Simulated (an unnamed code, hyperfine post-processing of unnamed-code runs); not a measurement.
# Reading the 7Li spectrum of LiMnPO4

Calculated values: DFT, PBEsol+U, plane-wave PAW, default files (PAW set soft_2), collinear spin, scalar-relativistic (unnamed code), contact and point-dipole shifts scaled to 298 K with Θ = 0 K (a pure Curie law); spin-only moments, above the ordering temperature.

```cif
data_structure
_symmetry_space_group_name_H-M 'P 1'
_symmetry_Int_Tables_number 1
_cell_length_a 6.4230
_cell_length_b 9.3959
_cell_length_c 5.0695
_cell_angle_alpha 90.000
_cell_angle_beta 90.000
_cell_angle_gamma 90.000
_cell_volume 305.95
loop_
_atom_site_label
_atom_site_type_symbol
_atom_site_fract_x
_atom_site_fract_y
_atom_site_fract_z
_atom_site_occupancy
Mn1 Mn 0.50000 0.39726 0.02898 1
Mn2 Mn 0.00000 0.60274 0.52898 1
Mn3 Mn 0.50000 0.89729 0.47102 1
Mn4 Mn 0.00000 0.10271 0.97102 1
P5 P 0.00000 0.93003 0.45803 1
P6 P 0.50000 0.06997 0.95803 1
P7 P 0.00000 0.43005 0.04198 1
P8 P 0.50000 0.56995 0.54198 1
O9 O 0.80514 0.86042 0.33009 1
O10 O 0.19486 0.86042 0.33009 1
O11 O 0.30514 0.13958 0.83009 1
O12 O 0.69486 0.13958 0.83009 1
O13 O 0.19486 0.36042 0.16990 1
O14 O 0.80514 0.36042 0.16990 1
O15 O 0.30514 0.63958 0.66990 1
O16 O 0.69486 0.63958 0.66990 1
O17 O 0.50000 0.90714 0.89229 1
O18 O 0.00000 0.09286 0.39229 1
O19 O 0.50000 0.40713 0.60772 1
O20 O 0.00000 0.59287 0.10772 1
O21 O 0.00000 0.90331 0.75989 1
O22 O 0.50000 0.09669 0.25989 1
O23 O 0.00000 0.40334 0.74011 1
O24 O 0.50000 0.59666 0.24011 1
Li25 Li 0.24998 0.25001 0.50004 1
Li26 Li 0.75002 0.25001 0.50004 1
Li27 Li 0.25002 0.74999 0.00004 1
Li28 Li 0.74998 0.74999 0.00004 1
```

7Li MAS at 9.4 T (155.6 MHz), 62.5 kHz, 298 K; contact and dipolar shift alone, no orbital or quadrupolar part; lines under 1.5 % of the strongest are left out. Lines of the NMR spectrum (strongest = 100):

| position (ppm) | intensity |
| --- | --- |
| -1617.0 | 2.2 |
| -1215.2 | 12 |
| -813.4 | 37 |
| -411.6 | 91 |
| -9.8 | 100 |
| 392.0 | 96 |
| 793.8 | 36 |
| 1195.6 | 11 |
| 1597.4 | 2.0 |

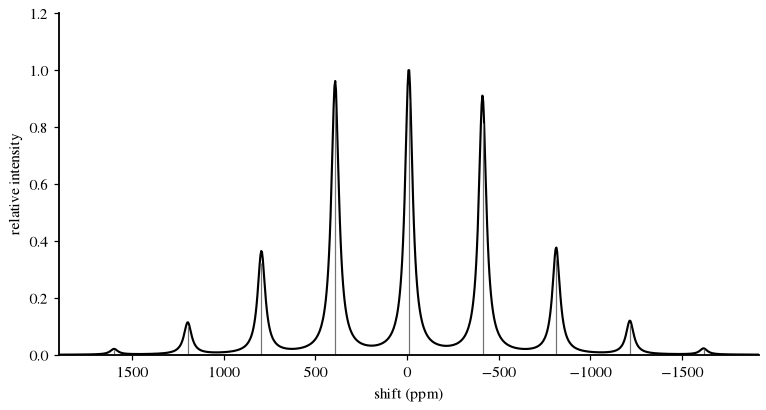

The NMR spectrum, broadened with Lorentzians of width 50 ppm; bars mark the lines.

Q: Find the isotropic shifts among the lines and assign them to the Li sites.

Sidebands are spaced by 402 ppm (the spinning rate over the resonance of 155.6 MHz). An isotropic line need not be the tallest: it is the area-weighted centre of its own family of sidebands, and the one that stays put when the rate is changed. Isotropic shifts: -10 ppm for atom 25 and the 3 atoms equivalent to it (6 Mn through links of 102 to 105° (6)), reduced anisotropy -1111 ppm.

Measured cost: 35 s on 4 threads of Intel Xeon 6975P-C (Granite Rapids), shared host (unnamed code, SCF and fields at the nuclei, PBEsol+U, spin-polarised, LiMnPO4, 28 atoms, k-mesh 4×3×5, cutoff 420 eV).

[Logs are printed without paths, hosts, clocks, repeated set-up lines and the standing remarks that a program may print on its own settings, such as how far it seeks lower states.]

[Hosts, paths, dates, database ids (printed as entryN), source tags and the programs' standing remarks are cut or masked in the printed files.]
